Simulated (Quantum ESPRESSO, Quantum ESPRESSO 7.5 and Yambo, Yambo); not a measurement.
# Quasiparticle gap of MoS2 (2H monolayer) in Yambo

How does a plane-wave GW calculation on MoS2 (2H monolayer) run from the first input to the gap?

Method: PBE and many-body steps on it, plane waves, in Quantum ESPRESSO 7.5 and Yambo 5.3.0.

**Experimental background.**

- Gap 1.7 eV: STS gap over single and lateral double sulfur vacancies; scanning tunnelling spectroscopy; 4.3 K; monolayer on graphite (“Probing the Relationship between Defects and Enhanced Mobility in MoS2 Monolayers Grown by Mo Foil”, 2024, arxiv:2405.17373).

- Gap 2.3 eV: quasiparticle (electronic) gap from STS, on graphene; scanning tunnelling spectroscopy; 77 K; monolayer on graphene (“Slow cooling and efficient extraction of C-exciton hot carriers in MoS2 monolayer”, 2017, pmc:5227064).

- Gap 2.4 eV: quasiparticle gap of monolayer from STS; scanning tunnelling spectroscopy; monolayer (CVD-grown on highly oriented pyrolytic graphite, n-type, UHV) on HOPG (“Nanoscale redox mapping at the MoS2-liquid interface”, 2021, pmc:7910562).

- Gap 1.8 eV: direct optical gap from PL peak at about 680 nm; confocal photoluminescence; 300 K; monolayer (CVD-grown n-type single layer) (“Diverse Functionalities of Vertically Stacked Graphene/Single layer n-MoS2/SiO2/p-GaN Heterostructures”, 2017, pmc:5577265).

- Gap 1.88 eV: direct optical gap from band-edge PL peak; photoluminescence; monolayer (exfoliated monolayer on Pt/Cr/SiO2/Si) (“Mechanically Modulated Tunneling Resistance in Monolayer MoS2”, 2013, arxiv:1311.3608).

This is a selection; 32 further reports are not listed.

## Step 1: Starting point

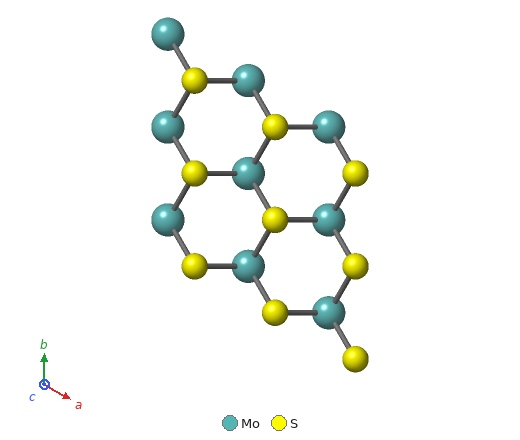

The starting structure, seen from above (molybdenum teal, sulfur yellow). 3×3×1 cells are drawn.

The cell holds 3 atoms: 1 Mo and 2 S. Cell: a = 3.468 Å, b = 3.468 Å, c = 16.000 Å, α = 90.0°, β = 90.0°, γ = 120.0°. It derives from  ([{'formula': 'MoS2', 'spacegroup': 194, 'source': 'prototype of the bulk crystal'}]). Vacuum lies along c.

The start is a generated structure, not a measured one.

## Step 2: Relaxation

This step: Quantum ESPRESSO 7.5; DFT, PBE, plane waves, norm-conserving pseudopotentials.

A relaxation at this level of theory: leftover forces would pass straight into the levels.

File pw.in:

```
&control
  calculation = 'vc-relax'
  prefix = 'x'
  outdir = 'o'
  pseudo_dir = 'pseudo'
  forc_conv_thr = 4e-4
  nstep = 60
/
&system
  ibrav = 0
  nat = 3
  ntyp = 2
  ecutwfc = 92.0
  nbnd = 18
  force_symmorphic = .true.
  occupations = 'smearing'
  smearing = 'fd'
  degauss = 0.002
/
&electrons
  conv_thr = 1e-9
  electron_maxstep = 80
  mixing_beta = 0.5
/
&ions
/
&cell
  press_conv_thr = 0.3
  cell_dofree = '2Dxy'
/
ATOMIC_SPECIES
  Mo 95.95 Mo.upf
  S 32.06 S.upf
CELL_PARAMETERS angstrom
  3.4681845800 -0.0000000000 0.0000000000
  -1.7340922900 3.0035359513 0.0000000000
  0.0000000000 0.0000000000 16.0000000000
ATOMIC_POSITIONS crystal
  Mo 0.3333333333 0.6666666667 0.5000000000
  S 0.6666666667 0.3333333333 0.6058205925
  S 0.6666666667 0.3333333333 0.3941794075
K_POINTS automatic
  9 9 1 0 0 0
```

Run with:

```
$ OMP_NUM_THREADS=1 mpirun -n 8 pw.x -nk 8 -in pw.in > pw.out
```

What it wrote:

```text
Program PWSCF v.7.5 starts

     This program is part of the open-source Quantum ESPRESSO suite
     for quantum simulation of materials; please cite
         "P. Giannozzi et al., J. Phys.:Condens. Matter 21 395502 (2009);
         "P. Giannozzi et al., J. Phys.:Condens. Matter 29 465901 (2017);
         "P. Giannozzi et al., J. Chem. Phys. 152 154105 (2020);
     in publications or presentations arising from this work. More details at
     Message from routine setup:
     using ibrav=0 with symmetry is DISCOURAGED, use correct ibrav instead

     G-vector sticks info

     bravais-lattice index     =            0
     lattice parameter (alat)  =       6.5539  a.u.
     unit-cell volume          =    1124.7387 (a.u.)^3
     number of atoms/cell      =            3
     number of atomic types    =            2
     number of electrons       =        26.00
     number of Kohn-Sham states=           18
     kinetic-energy cutoff     =      92.0000  Ry
     charge density cutoff     =     368.0000  Ry
     scf convergence threshold =      1.0E-09
     mixing beta               =       0.5000
     number of iterations used =            8  plain     mixing
     energy convergence thresh.=      1.0E-04
     force convergence thresh. =      4.0E-04
     press convergence thresh. =      3.0E-01
     Exchange-correlation= PBE
                           (   1   4   3   4   0   0   0)
     nstep                     =           60

     celldm(1)=   6.553919  celldm(2)=   0.000000  celldm(3)=   0.000000
     celldm(4)=   0.000000  celldm(5)=   0.000000  celldm(6)=   0.000000

     crystal axes: (cart. coord. in units of alat)
               a(1) = (   1.000000  -0.000000   0.000000 )
               a(2) = (  -0.500000   0.866025   0.000000 )
               a(3) = (   0.000000   0.000000   4.613365 )

     reciprocal axes: (cart. coord. in units 2 pi/alat)
               b(1) = (  1.000000  0.577350 -0.000000 )
               b(2) = (  0.000000  1.154701 -0.000000 )
               b(3) = ( -0.000000 -0.000000  0.216762 )
     Pseudo is Norm-conserving + core correction, Zval = 14.0
     Generated using ONCVPSP code by D. R. Hamann
     Using radial grid of 1640 points,  6 beta functions with:
     Pseudo is Norm-conserving + core correction, Zval =  6.0
     Generated using ONCVPSP code by D. R. Hamann
     Using radial grid of 1146 points,  6 beta functions with:
     Mo               14.00    95.95000     Mo( 1.00)
     S                 6.00    32.06000     S ( 1.00)

     12 Sym. Ops. (no inversion) found

   Cartesian axes

     site n.     atom                  positions (alat units)
         1        Mo     tau(   1) = (  -0.0000000   0.5773503   2.3066823  )
         2        S      tau(   2) = (   0.5000000   0.2886751   2.7948713  )
[...]
Using radial grid of 1146 points,  6 beta functions with:
     Mo               14.00    95.95000     Mo( 1.00)
     S                 6.00    32.06000     S ( 1.00)

     12 Sym. Ops. (no inversion) found

   Cartesian axes

     site n.     atom                  positions (alat units)
         1        Mo     tau(   1) = (  -0.0000000   0.5302396   2.3066823  )
         2        S      tau(   2) = (   0.4592009   0.2651198   2.7573521  )
         3        S      tau(   3) = (   0.4592009   0.2651198   1.8560125  )

     number of k points=    12  Fermi-Dirac smearing, width (Ry)=  0.0020
                       cart. coord. in units 2pi/alat
[...]
k(   11) = (   0.2419662   0.5587970   0.0000000), wk =   0.2962963
        k(   12) = (   0.3629493   0.6286467   0.0000000), wk =   0.0493827

     Dense  grid:   113177 G-vectors     FFT dimensions: (  40,  40, 192)

     Initial potential from superposition of free atoms

     starting charge      25.9985, renormalised to      26.0000
     Starting wfcs are   18 randomized atomic wfcs

     per-process dynamical memory:    86.2 Mb

     Self-consistent Calculation

[...]
total energy              =    -184.89996696 Ry
[...]
iteration # 13     ecut=    92.00 Ry     beta= 0.50

     total energy              =    -184.89996696 Ry
     estimated scf accuracy    <          1.9E-10 Ry

     iteration # 14     ecut=    92.00 Ry     beta= 0.50

     End of self-consistent calculation

[...]
3.3178   5.9096

          k = 0.0000 0.2794 0.0000 ( 14094 PWs)   bands (ev):

   -60.6089 -34.7305 -34.7086 -34.5898 -13.1442 -12.2365  -4.7375  -3.4269
    -3.0738  -2.0740  -1.6672  -0.9530  -0.3026   2.4360   2.6939   3.0131
     3.8954   6.5863

          k = 0.0000 0.4191 0.0000 ( 14156 PWs)   bands (ev):

     [... further k-points ...]

     the Fermi energy is     1.2197 ev

!    total energy              =    -184.89996696 Ry
     estimated scf accuracy    <          3.6E-12 Ry
     smearing contrib. (-TS)   =      -0.00000000 Ry
     internal energy E=F+TS    =    -184.89996696 Ry

     The total energy is F=E-TS. E is the sum of the following terms:
     one-electron contribution =    -790.89305201 Ry
     hartree contribution      =     396.98478288 Ry
     xc contribution           =     -33.33668730 Ry
     ewald contribution        =     242.34498947 Ry

     convergence has been achieved in  14 iterations

     Forces acting on atoms (cartesian axes, Ry/au):

[...]
atom    2 type  2   force =     0.00000000    0.00000000   -0.00006148
     atom    3 type  2   force =     0.00000000    0.00000000    0.00006148

     Total force =     0.000087     Total SCF correction =     0.000005

     Computing stress (Cartesian axis) and pressure

          total   stress  (Ry/bohr**3)                   (kbar)     P=       -0.07
[...]
-0.00000000  -0.00000042  -0.00000000           -0.00       -0.06       -0.00
  -0.00000000   0.00000000  -0.00000056           -0.00        0.00       -0.08

     XML data file, charge density, pseudopotentials, collected wavefunctions

=------------------------------------------------------------------------------=
   JOB DONE.
=------------------------------------------------------------------------------=
```

Elapsed: 1.8 min, on 8 MPI ranks of Arm Neoverse V2, shared host; peak memory 1.4 GiB.

The steps of the relaxation:

```csv
step,energy less that of the first step (eV),largest force (eV/Å),volume (Å³)
1,0.0000,2.7235,166.67
2,-0.4961,2.0475,162.01
3,-0.9145,1.0716,156.35
4,-1.1520,0.5985,148.05
5,-1.1743,0.5323,146.73
6,-1.1965,0.4129,145.29
7,-1.2193,0.2387,143.14
8,-1.2297,0.0062,140.49
9,-1.2297,0.0017,140.58
10,-1.2293,0.0016,140.58
```

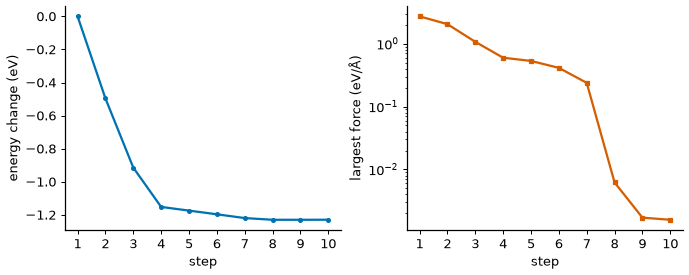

Energy and largest force along the relaxation.

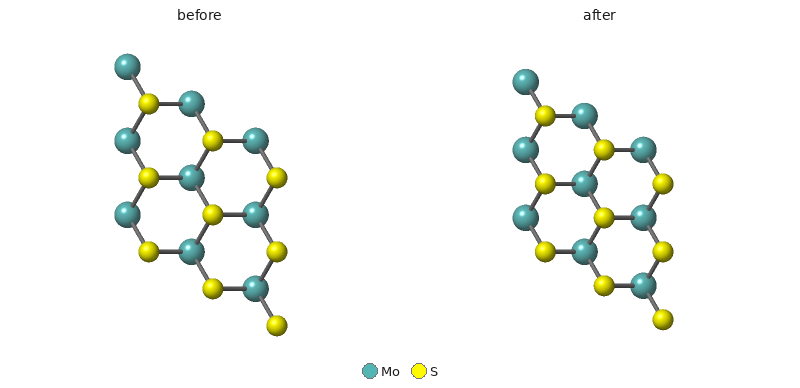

Before and after, at one scale.

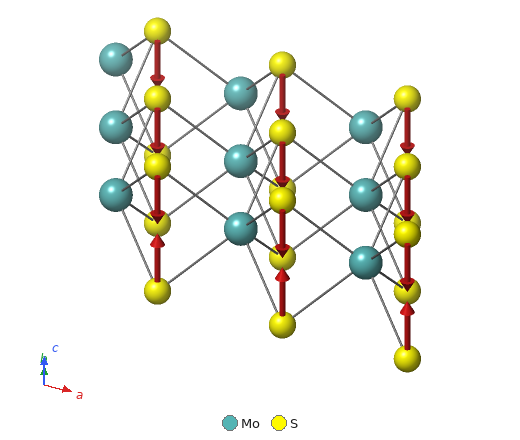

Displacements in the relaxation, exaggerated, measured against the changing cell; the longest in the cell stands for 0.13 Å. 3×3×1 cells are drawn.

```csv
cell as run,before,after,change
a (Å),3.468,3.185,-8.2 %
b (Å),3.468,3.185,-8.2 %
```

The atoms that moved most (Å, along periodic axes as changes of fractional coordinates times the final cell, across vacuum about the mean position):

```csv
atom,dx,dy,dz,length
S2,0.000,0.000,-0.130,0.130
S3,0.000,0.000,0.130,0.130
```

The relaxed structure:

```
CELL_PARAMETERS angstrom
3.18519 0.00000 0.00000
-1.59259 2.75845 0.00000
0.00000 0.00000 16.00000
ATOMIC_POSITIONS crystal
Mo 0.33333 0.66667 0.50000
S 0.66667 0.33333 0.59769
S 0.66667 0.33333 0.40231
```

## Step 3: Ground state

The ground-state density comes first.

File pw.in:

```
&control
  calculation = 'scf'
  prefix = 'x'
  outdir = 'o'
  pseudo_dir = 'pseudo'
  tprnfor = .true.
  tstress = .true.
/
&system
  ibrav = 0
  nat = 3
  ntyp = 2
  ecutwfc = 72.0
  nbnd = 18
  force_symmorphic = .true.
/
&electrons
  conv_thr = 1e-10
  electron_maxstep = 80
  mixing_beta = 0.5
/
ATOMIC_SPECIES
  Mo 95.95 Mo.upf
  S 32.06 S.upf
CELL_PARAMETERS angstrom
  3.1851871491 0.0000000002 0.0000000000
  -1.5925935747 2.7584529868 0.0000000000
  0.0000000000 0.0000000000 16.0000000000
ATOMIC_POSITIONS crystal
  Mo 0.3333333333 0.6666666667 0.5000000000
  S 0.6666666667 0.3333333333 0.5976878827
  S 0.6666666667 0.3333333333 0.4023121173
K_POINTS automatic
  12 12 1 0 0 0
```

What it wrote:

```text
[banner, memory and clock lines left out]
Program PWSCF v.7.5 starts

     Message from routine setup:
     using ibrav=0 with symmetry is DISCOURAGED, use correct ibrav instead

     G-vector sticks info

     bravais-lattice index     =            0
     lattice parameter (alat)  =       6.0191  a.u.
     unit-cell volume          =     948.6743 (a.u.)^3
     number of atoms/cell      =            3
     number of atomic types    =            2
     number of electrons       =        26.00
     number of Kohn-Sham states=           18
     kinetic-energy cutoff     =      72.0000  Ry
     charge density cutoff     =     288.0000  Ry
     scf convergence threshold =      1.0E-10
     mixing beta               =       0.5000
     number of iterations used =            8  plain     mixing
     Exchange-correlation= PBE
                           (   1   4   3   4   0   0   0)

     celldm(1)=   6.019131  celldm(2)=   0.000000  celldm(3)=   0.000000
     celldm(4)=   0.000000  celldm(5)=   0.000000  celldm(6)=   0.000000

     crystal axes: (cart. coord. in units of alat)
               a(1) = (   1.000000   0.000000   0.000000 )
               a(2) = (  -0.500000   0.866025   0.000000 )
               a(3) = (   0.000000   0.000000   5.023253 )

     reciprocal axes: (cart. coord. in units 2 pi/alat)
               b(1) = (  1.000000  0.577350 -0.000000 )
               b(2) = ( -0.000000  1.154701  0.000000 )
               b(3) = (  0.000000 -0.000000  0.199074 )
     Pseudo is Norm-conserving + core correction, Zval = 14.0
     Generated using ONCVPSP code by D. R. Hamann
     Using radial grid of 1640 points,  6 beta functions with:
     Pseudo is Norm-conserving + core correction, Zval =  6.0
     Generated using ONCVPSP code by D. R. Hamann
     Using radial grid of 1146 points,  6 beta functions with:
     Mo               14.00    95.95000     Mo( 1.00)
     S                 6.00    32.06000     S ( 1.00)

     12 Sym. Ops. (no inversion) found

   Cartesian axes

     site n.     atom                  positions (alat units)
         1        Mo     tau(   1) = (  -0.0000000   0.5773503   2.5116264  )
         2        S      tau(   2) = (   0.5000000   0.2886751   3.0023373  )
         3        S      tau(   3) = (   0.5000000   0.2886751   2.0209154  )

     number of k points=    19
                       cart. coord. in units 2pi/alat
        k(    1) = (   0.0000000   0.0000000   0.0000000), wk =   0.0138889
        k(    2) = (  -0.0000000   0.0962250   0.0000000), wk =   0.0833333
        k(    3) = (  -0.0000000   0.1924501   0.0000000), wk =   0.0833333
        k(    4) = (  -0.0000000   0.2886751   0.0000000), wk =   0.0833333
        k(    5) = (  -0.0000000   0.3849002   0.0000000), wk =   0.0833333
        k(    6) = (  -0.0000000   0.4811252   0.0000000), wk =   0.0833333
        k(    7) = (   0.0000000  -0.5773503   0.0000000), wk =   0.0416667
        k(    8) = (   0.0833333   0.1443376   0.0000000), wk =   0.0833333
        k(    9) = (   0.0833333   0.2405626   0.0000000), wk =   0.1666667
        k(   10) = (   0.0833333   0.3367877   0.0000000), wk =   0.1666667
     [... 7 further rows ...]
        k(   18) = (   0.2500000   0.5292377   0.0000000), wk =   0.1666667
        k(   19) = (   0.3333333   0.5773503   0.0000000), wk =   0.0277778

     Dense  grid:    78259 G-vectors     FFT dimensions: (  36,  36, 180)

     Initial potential from superposition of free atoms

     starting charge      25.9985, renormalised to      26.0000
     Starting wfcs are   18 randomized atomic wfcs

     per-process dynamical memory:    63.4 Mb

     Self-consistent Calculation

     iteration #  1     ecut=    72.00 Ry     beta= 0.50

     total energy              =    -184.69587109 Ry
     estimated scf accuracy    <       0.45780964 Ry

     iteration #  2     ecut=    72.00 Ry     beta= 0.50

     total energy              =    -184.63427781 Ry
     estimated scf accuracy    <       1.82619956 Ry

     iteration #  3     ecut=    72.00 Ry     beta= 0.50

     total energy              =    -184.89602974 Ry
     estimated scf accuracy    <       0.02980201 Ry

     iteration #  4     ecut=    72.00 Ry     beta= 0.50

     total energy              =    -184.89933184 Ry
     estimated scf accuracy    <       0.00150218 Ry

     iteration #  5     ecut=    72.00 Ry     beta= 0.50

     total energy              =    -184.89966110 Ry
     estimated scf accuracy    <       0.00010753 Ry

     iteration #  6     ecut=    72.00 Ry     beta= 0.50

     total energy              =    -184.89967228 Ry
     estimated scf accuracy    <       0.00000459 Ry

     iteration #  7     ecut=    72.00 Ry     beta= 0.50

     total energy              =    -184.89967387 Ry
     estimated scf accuracy    <       0.00000285 Ry

     iteration #  8     ecut=    72.00 Ry     beta= 0.50

     total energy              =    -184.89967438 Ry
     estimated scf accuracy    <       0.00000019 Ry

     iteration #  9     ecut=    72.00 Ry     beta= 0.50

     total energy              =    -184.89967440 Ry
     estimated scf accuracy    <       0.00000006 Ry

     iteration # 10     ecut=    72.00 Ry     beta= 0.50

     total energy              =    -184.89967440 Ry
     estimated scf accuracy    <          4.3E-09 Ry

     iteration # 11     ecut=    72.00 Ry     beta= 0.50

     total energy              =    -184.89967440 Ry
     estimated scf accuracy    <          6.3E-10 Ry

     iteration # 12     ecut=    72.00 Ry     beta= 0.50

     End of self-consistent calculation

          k = 0.0000 0.0000 0.0000 (  9735 PWs)   bands (ev):

   -60.6249 -34.7609 -34.5546 -34.5546 -13.8097 -12.5096  -5.3276  -2.3418
    -2.3418  -1.4985  -1.2395  -1.2395   0.2653   3.0177   3.0177   3.2627
     3.2627   5.6114

          k =-0.0000 0.0962 0.0000 (  9746 PWs)   bands (ev):

   -60.6225 -34.7560 -34.5799 -34.5604 -13.7079 -12.4677  -5.2111  -2.5693
    -2.2353  -1.9914  -1.4018  -0.9034   0.2130   2.8848   2.9881   3.1479
     3.1959   5.7914

          k =-0.0000 0.1925 0.0000 (  9742 PWs)   bands (ev):

   -60.6157 -34.7426 -34.6484 -34.5761 -13.4186 -12.3487  -4.9179  -3.0920
    -2.6360  -1.9382  -1.7845  -0.8120  -0.0215   2.5605   2.8317   2.8806
     3.6046   6.2089

          k =-0.0000 0.2887 0.0000 (  9784 PWs)   bands (ev):

     [... further k-points ...]

     highest occupied, lowest unoccupied level (ev):     0.2653    1.9227

!    total energy              =    -184.89967440 Ry
     estimated scf accuracy    <          1.5E-11 Ry

     The total energy is the sum of the following terms:
     one-electron contribution =    -790.89231626 Ry
     hartree contribution      =     396.98429340 Ry
     xc contribution           =     -33.33664107 Ry
     ewald contribution        =     242.34498952 Ry

     convergence has been achieved in  12 iterations

     Forces acting on atoms (cartesian axes, Ry/au):

     atom    1 type  1   force =     0.00000000    0.00000000    0.00000000
     atom    2 type  2   force =     0.00000000   -0.00000000   -0.00007012
     atom    3 type  2   force =    -0.00000000   -0.00000000    0.00007012

     Total force =     0.000099     Total SCF correction =     0.000007

     Computing stress (Cartesian axis) and pressure

          total   stress  (Ry/bohr**3)                   (kbar)     P=       -0.69
  -0.00000460   0.00000000   0.00000000           -0.68        0.00        0.00
   0.00000000  -0.00000460   0.00000000            0.00       -0.68        0.00
  -0.00000000  -0.00000000  -0.00000489           -0.00       -0.00       -0.72

     XML data file, charge density, pseudopotentials, collected wavefunctions
```

Wall time 11 s (8 MPI ranks); peak memory 0.89 GiB; 88 s of CPU time.

This step gave:

* total energy: -2515.6882 eV
* gap: 1.657 eV
* k of the valence top: 0, 0, 0
* k of the conduction bottom: 0.3333, 0.3333, 0
* least direct gap: 1.676 eV
* pressure: -0.06900 GPa

The gap is indirect, with the least direct gap 0.018 eV higher.

(Continued in part 2 of 3.)

[Paths, hosts, dates, memory and timing lines, banners, echoed tables and standing remarks are left out of the program output.]

[Logs are printed without paths, hosts, clocks, repeated set-up lines and the standing remarks that a program may print on its own settings, such as how far it seeks lower states.]

[Runs of the session that timed out or met a known fault of the program may be left out.]

[Hosts, paths, dates, database ids (printed as entryN), source tags and the programs' standing remarks are cut or masked in the printed files.]
